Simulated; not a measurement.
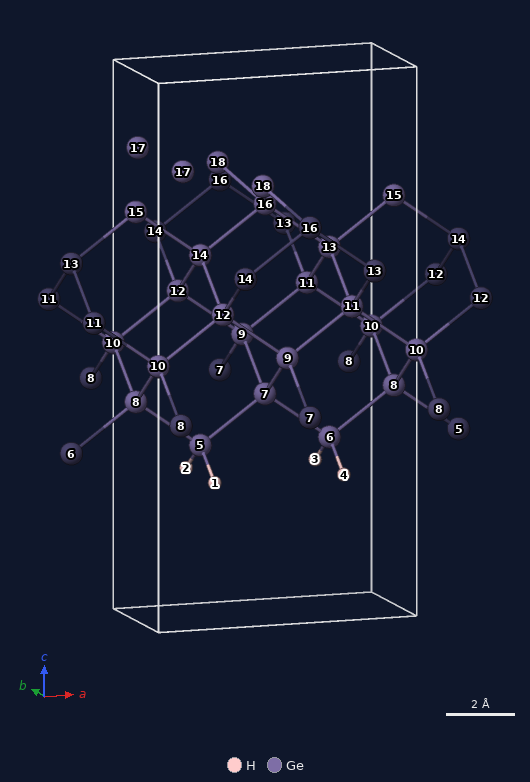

*The starting structure (ball-and-stick view of the cell of the calculation, with the vacuum cut short, seen slightly off an axis; neighbours outside the cell are drawn fainter; atoms are numbered from 1 in the order of the input). An atom can appear more than once, as a periodic image.*

Run report: Ge7H2, geometry relaxation (part 1 of 3)

- system: Ge7H2 (slab, 18 atoms in the cell)
- method: DFT PBE, scalar-relativistic, plane waves, PAW, no spin polarisation

The structure derives from an entry of the Crystallography Open Database. The input holds or restrains some coordinates. Forces given for the steps count only the free coordinates. Figures and captions count atoms from 1; the log counts them from 0 in places.

The input
```yaml
crystal:
  lattice:
    - [8.1473873737, 0.0, 0.0]
    - [0.0, 4.0736936869, 0.0]
    - [0.0, 0.0, 26.6539012914]
  atoms:
    - { symbol: H, position: [0.25, 0.1833168866, 0.3189026592] }
    - { symbol: H, position: [0.25, 0.8166831134, 0.3189026592] }
    - { symbol: H, position: [0.75, 0.8166831134, 0.3189026592] }
    - { symbol: H, position: [0.75, 0.1833168866, 0.3189026592] }
    - { symbol: Ge, position: [0.25, 0.5, 0.3531299939] }
    - { symbol: Ge, position: [0.75, 0.5, 0.3531299939] }
    - { symbol: Ge, position: [0.5, 0.5, 0.407165919] }
    - { symbol: Ge, position: [0.0, 0.5, 0.407165919] }
    - { symbol: Ge, position: [0.5, 0.0, 0.4612018442] }
    - { symbol: Ge, position: [0.0, 0.0, 0.4612018442] }
    - { symbol: Ge, position: [0.75, 0.0, 0.5152377693] }
    - { symbol: Ge, position: [0.25, 0.0, 0.5152377693] }
    - { symbol: Ge, position: [0.75, 0.5, 0.5692736945] }
    - { symbol: Ge, position: [0.25, 0.5, 0.5692736945] }
    - { symbol: Ge, position: [0.0, 0.5, 0.6233096197] }
    - { symbol: Ge, position: [0.5, 0.5, 0.6233096197] }
    - { symbol: Ge, position: [0.095, 0.0, 0.6810973408] }
    - { symbol: Ge, position: [0.405, 0.0, 0.6585865649] }
basis:
  ecutwfc: 420
kpoints:
  mp_grid: { grid: [4, 7, 1] }
hamiltonian:
  xc: pbe
scf:
  occupations: { method: gaussian, width: 0.1 }
output:
  forces: true
  eigenvalues: true
relax:
  adjacent_minimum: "off"
  f_tol: 0.03
  max_steps: 70
  constraints: [{ sites: [0, 1, 2, 3, 4, 5, 6, 7, 8, 9] }]
efield:
  axis: 3
  dipole_correction: true
```

Launch command:
```bash
dft run input.yaml --threads 2 --pin off --max-ram 5120MiB --backend cpu --events-out ev --progress --plain --runs-dir out
```

Log
```
Engine: dft, aarch64-unknown-linux-gnu
Pseudopotentials: kind: paw
Pseudopotential: H, paw, valence charge 1, recommended cutoff 420 eV (normal), H.paw
Pseudopotential: Ge, paw, valence charge 14, recommended cutoff 420 eV (normal), Ge.paw
Functional definition: PBE
  parameter kappa = 0.804
  parameter beta = 0.06672455060314922
  exchange = pbe_x(kappa = kappa, mu = beta*pi^2/3)
  correlation = pbe_c(beta = beta)
Crystal: 18 atoms, lattice volume = 884.642 Å³
Basis set: ecut = 420 eV, 17271 PW (Γ), exchange–correlation on 120×60×360 points (8 copies of the dense FFT grid, shifted against one another)
Bands: 120, of which v1, the nominal top of the filled ones, is band 100 counted from 1 (99 counted from 0)
Symmetry: 2 space group operations
Space group: Pm (ITA 6), of the structure as read, at distance tolerance 9.6e-5 Å
k-points: 12 of 28 (time reversal used)
Non-local potential: H, projectors of the file, l = 0: 2, l = 1: 1
Non-local potential: Ge, projectors of the file, l = 0: 2, l = 1: 2, l = 2: 3, l = 3: 1
PAW form: soft (Blöchl's): semilocal exchange-correlation on the pseudo side does not see the compensation charge
PAW one-centre angular grid: H, 110 points (default); XC on 64 Gauss nodes
PAW one-centre angular grid: Ge, 590 points (default); XC on 64 Gauss nodes
Initial density: superposition of atomic densities (neutral atoms: chi_scale 0, normalization atom), corrected by the library's trained network
Initial wavefunctions: pseudopotential atomic-orbital guess
Functional: x = pbe(κ = 0.804, μ = 0.2195149727645171), c = pbe(β = 0.06672455060314922)
SCF iter   1: F=—  HF=-60189.768932 eV  |F-HF|=—  |Δ(HF+E_count)|=         —  Δρ=2.59e-3  dr2=3.85e-1  ethr=1.77e-3  p=-0.039 e·Å  D=-7.95e-3 V/Å  ΔV_dip=0.21 eV  dr2_dipole=6.35e-2  V_vac-E_F(+/−)=4.49/4.27 eV  ⟨swp⟩=6.4  Hψ=5347  notcnv=0  defer=22
efield: sawtooth ramp at fractional position 0.9500 (placed from the atoms, in the widest stretch of the axis that holds none; the zero of the levels goes with the place), width 0.1000; the density the first Hamiltonian is built on has a dipole p = -0.039 e·Å; the dipole correction subtracts the counter field D = -7.95e-3 V/Å, which shifts the + side's vacuum level by +0.21 eV against the − side's; the planar-averaged density in the ramp window peaks in size at 2.2e-5 e/Å³
preconditioner: auto → LDOS  [metal: Δε(μ)=0.040 eV  Ē_g=21.739 eV  σ=0.100 eV  W_gap=0.22  n_scr=148 (ndim 8)  ℏωp=17.7 eV  f_vac=0.576  D(μ)=5.20/eV (n_scr^D=18)  β→1.0]
SCF iter   2: F=—  HF=-60189.747463 eV  |F-HF|=—  |Δ(HF+E_count)|=   2.15e-2  Δρ=1.62e-3  dr2=1.56e-1  ethr=1.92e-4  p=0.003 e·Å  D=6.08e-4 V/Å  ΔV_dip=-0.02 eV  dr2_dipole=2.19e-2  V_vac-E_F(+/−)=4.59/4.61 eV  ⟨swp⟩=2.0  Hψ=1807  notcnv=0  defer=157
SCF iter   3: F=—  HF=-60189.730311 eV  |F-HF|=—  |Δ(HF+E_count)|=   1.72e-2  Δρ=8.09e-4  dr2=4.15e-2  ethr=7.78e-5  p=-0.055 e·Å  D=-1.12e-2 V/Å  ΔV_dip=0.30 eV  dr2_dipole=9.07e-3  V_vac-E_F(+/−)=4.57/4.27 eV  ⟨swp⟩=2.0  Hψ=1616  notcnv=0  defer=157
SCF iter   4: F=—  HF=-60189.725576 eV  |F-HF|=—  |Δ(HF+E_count)|=   4.73e-3  Δρ=4.49e-4  dr2=7.75e-3  ethr=2.08e-5  p=-0.029 e·Å  D=-6.02e-3 V/Å  ΔV_dip=0.16 eV  dr2_dipole=2.08e-4  V_vac-E_F(+/−)=4.58/4.42 eV  ⟨swp⟩=2.0  Hψ=1722  notcnv=0  defer=111
SCF iter   5: F=—  HF=-60189.724635 eV  |F-HF|=—  |Δ(HF+E_count)|=   9.41e-4  Δρ=1.90e-4  dr2=1.06e-3  ethr=3.88e-6  p=-0.034 e·Å  D=-7.04e-3 V/Å  ΔV_dip=0.19 eV  dr2_dipole=6.32e-5  V_vac-E_F(+/−)=4.58/4.40 eV  ⟨swp⟩=2.0  Hψ=1544  notcnv=0  defer=110
SCF iter   6: F=—  HF=-60189.724600 eV  |F-HF|=—  |Δ(HF+E_count)|=   3.56e-5  Δρ=7.09e-5  dr2=1.04e-4  ethr=5.30e-7  p=-0.034 e·Å  D=-6.89e-3 V/Å  ΔV_dip=0.18 eV  dr2_dipole=2.23e-6  V_vac-E_F(+/−)=4.59/4.40 eV  ⟨swp⟩=2.0  Hψ=1538  notcnv=0  defer=110
SCF iter   7: F=-60189.724606 eV  HF=-60189.724613 eV  |F-HF|=6.83e-6  |Δ(HF+E_count)|=   1.34e-5  Δρ=2.50e-5  dr2=1.60e-5  ethr=1.12e-8  p=-0.033 e·Å  D=-6.84e-3 V/Å  ΔV_dip=0.18 eV  dr2_dipole=5.06e-7  V_vac-E_F(+/−)=4.59/4.41 eV  ⟨swp⟩=11.9  Hψ=6617  notcnv=0
SCF 1 converged in 7 iterations: F = -60189.724606 eV  dr2 = 1.60e-5
  greatest PAW one-centre occupation: 0.998 electrons in one spin orbital (limit 2), on the Ge atom at site 17 (counted from 0), in its partial waves of l = 2
relax step   1: F+E_penalty+E_count = -60189.72460623 eV  Δ(F+E_penalty+E_count) = +0.000e0 eV  max|allowed force component| = 9.566e-1 eV/Å  Δτ_max = 0.0000 Å  (7 SCF iters, dr2 threshold 2.25e-5 eV, accepted)
Initial density: handed on by an earlier stage of this run
Initial wavefunctions: those handed on with the density
iter 1 solved again at ethr=1.64e-4 eV; its pass at ethr=3.10e-3 eV (dr2=3.28e-1 eV) is discarded
SCF iter   1: F=—  HF=-60190.119506 eV  |F-HF|=—  |Δ(HF+E_count)|=         —  Δρ=4.57e-3  dr2=3.25e-1  ethr=1.64e-4  p=-0.033 e·Å  D=-6.84e-3 V/Å  ΔV_dip=0.18 eV  dr2_dipole=4.10e-3  V_vac-E_F(+/−)=4.57/4.39 eV  ⟨swp⟩=1.0  Hψ=4464  notcnv=0  defer=103
efield: sawtooth ramp at fractional position 0.9500 (handed on by an earlier solve), width 0.1000; the density the first Hamiltonian is built on has a dipole p = -0.033 e·Å; the dipole correction subtracts the counter field D = -6.84e-3 V/Å, which shifts the + side's vacuum level by +0.18 eV against the − side's; the planar-averaged density in the ramp window peaks in size at 6.8e-6 e/Å³
preconditioner: auto → Resta (q_TF=auto, 2.129 Å⁻¹)  ε∞=1.7  [insulator: Δε(μ)=0.301 eV  Ē_g=21.739 eV  σ=0.100 eV  W_gap=0.97  n_scr=148 (ndim 8)  ℏωp=17.7 eV  f_vac=0.574  D(μ)=0.18/eV (n_scr^D=0)  ε∞_Penn≈1.7  vacuum switching on, ρ_ref=3.4e-2 e/Å³]
SCF iter   2: F=—  HF=-60190.125816 eV  |F-HF|=—  |Δ(HF+E_count)|=   6.31e-3  Δρ=2.92e-3  dr2=5.72e-1  ethr=1.63e-4  p=0.027 e·Å  D=5.61e-3 V/Å  ΔV_dip=-0.15 eV  dr2_dipole=9.81e-2  V_vac-E_F(+/−)=4.50/4.65 eV  ⟨swp⟩=2.8  Hψ=1691  notcnv=0  defer=103
preconditioner: auto → LDOS  [metal: Δε(μ)=0.070 eV  Ē_g=21.729 eV  σ=0.100 eV  W_gap=0.34  n_scr=148 (ndim 8)  ℏωp=17.7 eV  f_vac=0.574  D(μ)=5.19/eV (n_scr^D=18)  β→1.0]
SCF iter   3: F=—  HF=-60190.070001 eV  |F-HF|=—  |Δ(HF+E_count)|=   5.58e-2  Δρ=1.36e-3  dr2=2.87e-2  ethr=1.63e-4  p=-0.019 e·Å  D=-3.92e-3 V/Å  ΔV_dip=0.10 eV  dr2_dipole=2.61e-4  V_vac-E_F(+/−)=4.55/4.45 eV  ⟨swp⟩=2.2  Hψ=1730  notcnv=0  defer=128
SCF iter   4: F=—  HF=-60190.068059 eV  |F-HF|=—  |Δ(HF+E_count)|=   1.94e-3  Δρ=2.94e-4  dr2=3.67e-3  ethr=1.44e-5  p=-0.023 e·Å  D=-4.72e-3 V/Å  ΔV_dip=0.13 eV  dr2_dipole=2.20e-7  V_vac-E_F(+/−)=4.59/4.47 eV  ⟨swp⟩=2.0  Hψ=1706  notcnv=0  defer=145
SCF iter   5: F=—  HF=-60190.067560 eV  |F-HF|=—  |Δ(HF+E_count)|=   4.99e-4  Δρ=1.12e-4  dr2=6.47e-4  ethr=1.84e-6  p=-0.026 e·Å  D=-5.41e-3 V/Å  ΔV_dip=0.14 eV  dr2_dipole=2.10e-5  V_vac-E_F(+/−)=4.58/4.43 eV  ⟨swp⟩=2.0  Hψ=1778  notcnv=0  defer=144
SCF iter   6: F=—  HF=-60190.067531 eV  |F-HF|=—  |Δ(HF+E_count)|=   2.84e-5  Δρ=5.91e-5  dr2=1.51e-4  ethr=3.24e-7  p=-0.022 e·Å  D=-4.53e-3 V/Å  ΔV_dip=0.12 eV  dr2_dipole=4.88e-5  V_vac-E_F(+/−)=4.58/4.46 eV  ⟨swp⟩=2.0  Hψ=1549  notcnv=0  defer=144
SCF iter   7: F=-60190.067543 eV  HF=-60190.067542 eV  |F-HF|=9.72e-7  |Δ(HF+E_count)|=   1.13e-5  Δρ=2.47e-5  dr2=1.08e-5  ethr=2.86e-8  p=-0.024 e·Å  D=-4.97e-3 V/Å  ΔV_dip=0.13 eV  dr2_dipole=3.04e-7  V_vac-E_F(+/−)=4.58/4.45 eV  ⟨swp⟩=11.2  Hψ=6204  notcnv=0
SCF 2 converged in 7 iterations: F = -60190.067543 eV  dr2 = 1.08e-5
relax step   2: F+E_penalty+E_count = -60190.06754337 eV  Δ(F+E_penalty+E_count) = -3.429e-1 eV  max|allowed force component| = 7.049e-1 eV/Å  Δτ_max = 0.1994 Å  (7 SCF iters, dr2 threshold 5.72e-5 eV, accepted)
SCF iter   1: F=—  HF=-60190.171752 eV  |F-HF|=—  |Δ(HF+E_count)|=         —  Δρ=2.44e-3  dr2=4.07e-2  ethr=7.02e-4  p=-0.024 e·Å  D=-4.97e-3 V/Å  ΔV_dip=0.13 eV  dr2_dipole=3.68e-3  V_vac-E_F(+/−)=4.47/4.34 eV  ⟨swp⟩=3.6  Hψ=2659  notcnv=0  defer=147
efield: sawtooth ramp at fractional position 0.9500 (handed on by an earlier solve), width 0.1000; the density the first Hamiltonian is built on has a dipole p = -0.024 e·Å; the dipole correction subtracts the counter field D = -4.97e-3 V/Å, which shifts the + side's vacuum level by +0.13 eV against the − side's; the planar-averaged density in the ramp window peaks in size at 9.2e-6 e/Å³
preconditioner: auto → Resta (q_TF=auto, 2.129 Å⁻¹)  ε∞=1.7  [insulator: Δε(μ)=0.397 eV  Ē_g=21.730 eV  σ=0.100 eV  W_gap=0.99  n_scr=148 (ndim 8)  ℏωp=17.7 eV  f_vac=0.575  D(μ)=0.03/eV (n_scr^D=0)  ε∞_Penn≈1.7  vacuum switching on, ρ_ref=3.4e-2 e/Å³]
SCF iter   2: F=—  HF=-60190.179870 eV  |F-HF|=—  |Δ(HF+E_count)|=   8.12e-3  Δρ=1.41e-3  dr2=1.41e-1  ethr=2.04e-5  p=0.039 e·Å  D=7.94e-3 V/Å  ΔV_dip=-0.21 eV  dr2_dipole=6.60e-2  V_vac-E_F(+/−)=4.35/4.56 eV  ⟨swp⟩=2.2  Hψ=2862  notcnv=0  defer=149
SCF iter   3: F=—  HF=-60190.185135 eV  |F-HF|=—  |Δ(HF+E_count)|=   5.27e-3  Δρ=1.16e-3  dr2=1.88e-1  ethr=2.04e-5  p=-0.080 e·Å  D=-1.63e-2 V/Å  ΔV_dip=0.43 eV  dr2_dipole=9.39e-2  V_vac-E_F(+/−)=4.56/4.12 eV  ⟨swp⟩=2.2  Hψ=1584  notcnv=0  defer=149
SCF iter   4: F=—  HF=-60190.167510 eV  |F-HF|=—  |Δ(HF+E_count)|=   1.76e-2  Δρ=7.73e-4  dr2=1.07e-2  ethr=2.04e-5  p=-0.027 e·Å  D=-5.58e-3 V/Å  ΔV_dip=0.15 eV  dr2_dipole=3.26e-3  V_vac-E_F(+/−)=4.48/4.33 eV  ⟨swp⟩=1.4  Hψ=1661  notcnv=0  defer=147
SCF iter   5: F=—  HF=-60190.166888 eV  |F-HF|=—  |Δ(HF+E_count)|=   6.22e-4  Δρ=1.85e-4  dr2=5.99e-4  ethr=5.36e-6  p=-0.019 e·Å  D=-3.90e-3 V/Å  ΔV_dip=0.10 eV  dr2_dipole=8.97e-5  V_vac-E_F(+/−)=4.46/4.36 eV  ⟨swp⟩=2.0  Hψ=2485  notcnv=0  defer=147
SCF iter   6: F=—  HF=-60190.166886 eV  |F-HF|=—  |Δ(HF+E_count)|=   1.96e-6  Δρ=6.43e-5  dr2=7.90e-5  ethr=2.99e-7  p=-0.017 e·Å  D=-3.54e-3 V/Å  ΔV_dip=0.09 eV  dr2_dipole=1.27e-6  V_vac-E_F(+/−)=4.47/4.37 eV  ⟨swp⟩=2.0  Hψ=1516  notcnv=0  defer=147
SCF iter   7: F=-60190.166881 eV  HF=-60190.166883 eV  |F-HF|=2.38e-6  |Δ(HF+E_count)|=   2.59e-6  Δρ=3.08e-5  dr2=8.70e-6  ethr=1.55e-8  p=-0.017 e·Å  D=-3.57e-3 V/Å  ΔV_dip=0.10 eV  dr2_dipole=7.83e-7  V_vac-E_F(+/−)=4.47/4.37 eV  ⟨swp⟩=12.7  Hψ=6142  notcnv=0
SCF 3 converged in 7 iterations: F = -60190.166881 eV  dr2 = 8.70e-6
relax step   3: F+E_penalty+E_count = -60190.16688093 eV  Δ(F+E_penalty+E_count) = -9.934e-2 eV  max|allowed force component| = 2.327e-1 eV/Å  Δτ_max = 0.1950 Å  (7 SCF iters, dr2 threshold 3.11e-5 eV, accepted)
SCF iter   1: F=—  HF=-60190.184032 eV  |F-HF|=—  |Δ(HF+E_count)|=         —  Δρ=1.85e-3  dr2=1.80e-2  ethr=8.00e-5  p=-0.017 e·Å  D=-3.57e-3 V/Å  ΔV_dip=0.10 eV  dr2_dipole=1.21e-4  V_vac-E_F(+/−)=4.47/4.38 eV  ⟨swp⟩=3.9  Hψ=2998  notcnv=0  defer=153
efield: sawtooth ramp at fractional position 0.9500 (handed on by an earlier solve), width 0.1000; the density the first Hamiltonian is built on has a dipole p = -0.017 e·Å; the dipole correction subtracts the counter field D = -3.57e-3 V/Å, which shifts the + side's vacuum level by +0.10 eV against the − side's; the planar-averaged density in the ramp window peaks in size at 9.0e-6 e/Å³
preconditioner: auto → Resta (q_TF=auto, 2.129 Å⁻¹)  ε∞=1.7  [insulator: Δε(μ)=0.393 eV  Ē_g=21.734 eV  σ=0.100 eV  W_gap=0.99  n_scr=148 (ndim 8)  ℏωp=17.7 eV  f_vac=0.575  D(μ)=0.02/eV (n_scr^D=0)  ε∞_Penn≈1.7  vacuum switching on, ρ_ref=3.4e-2 e/Å³]
SCF iter   2: F=—  HF=-60190.183149 eV  |F-HF|=—  |Δ(HF+E_count)|=   8.84e-4  Δρ=9.09e-4  dr2=8.98e-3  ethr=9.02e-6  p=-0.029 e·Å  D=-5.90e-3 V/Å  ΔV_dip=0.16 eV  dr2_dipole=1.93e-3  V_vac-E_F(+/−)=4.50/4.34 eV  ⟨swp⟩=2.0  Hψ=1780  notcnv=0  defer=153
SCF iter   3: F=—  HF=-60190.190049 eV  |F-HF|=—  |Δ(HF+E_count)|=   6.90e-3  Δρ=7.39e-4  dr2=7.65e-2  ethr=4.49e-6  p=0.020 e·Å  D=4.12e-3 V/Å  ΔV_dip=-0.11 eV  dr2_dipole=3.49e-2  V_vac-E_F(+/−)=4.39/4.50 eV  ⟨swp⟩=2.2  Hψ=1558  notcnv=0  defer=153  recentre
SCF iter   4: F=—  HF=-60190.182967 eV  |F-HF|=—  |Δ(HF+E_count)|=   7.08e-3  Δρ=2.32e-4  dr2=4.01e-3  ethr=4.49e-6  p=-0.027 e·Å  D=-5.54e-3 V/Å  ΔV_dip=0.15 eV  dr2_dipole=1.57e-3  V_vac-E_F(+/−)=4.48/4.33 eV  ⟨swp⟩=2.1  Hψ=1550  notcnv=0  defer=153
SCF iter   5: F=—  HF=-60190.182601 eV  |F-HF|=—  |Δ(HF+E_count)|=   3.66e-4  Δρ=9.85e-5  dr2=1.32e-4  ethr=2.00e-6  p=-0.018 e·Å  D=-3.72e-3 V/Å  ΔV_dip=0.10 eV  dr2_dipole=3.00e-6  V_vac-E_F(+/−)=4.47/4.37 eV  ⟨swp⟩=1.0  Hψ=1656  notcnv=0  defer=153
SCF iter   6: F=—  HF=-60190.182594 eV  |F-HF|=—  |Δ(HF+E_count)|=   7.62e-6  Δρ=4.22e-5  dr2=2.47e-5  ethr=6.60e-8  p=-0.019 e·Å  D=-3.88e-3 V/Å  ΔV_dip=0.10 eV  dr2_dipole=1.69e-7  V_vac-E_F(+/−)=4.47/4.37 eV  ⟨swp⟩=2.0  Hψ=1587  notcnv=0  defer=153
SCF iter   7: F=-60190.182593 eV  HF=-60190.182593 eV  |F-HF|=3.42e-8  |Δ(HF+E_count)|=   9.40e-7  Δρ=1.64e-5  dr2=1.79e-6  ethr=2.95e-9  p=-0.019 e·Å  D=-3.83e-3 V/Å  ΔV_dip=0.10 eV  dr2_dipole=1.08e-7  V_vac-E_F(+/−)=4.47/4.37 eV  ⟨swp⟩=10.6  Hψ=6197  notcnv=0
SCF 4 converged in 7 iterations: F = -60190.182593 eV  dr2 = 1.79e-6
relax step   4: F+E_penalty+E_count = -60190.18259257 eV  Δ(F+E_penalty+E_count) = -1.571e-2 eV  max|allowed force component| = 9.879e-2 eV/Å  Δτ_max = 0.0785 Å  (7 SCF iters, dr2 threshold 5.90e-6 eV, accepted)
```

Run time: a run of the PBE relaxation behind this (18 atoms in its input) took 22 min of wall time on 2 threads of Intel Xeon at 2.5 GHz (Skylake/Cascade Lake), with a peak memory of 1.9 GiB. The host was shared, so the time is rough. The program was a development build.
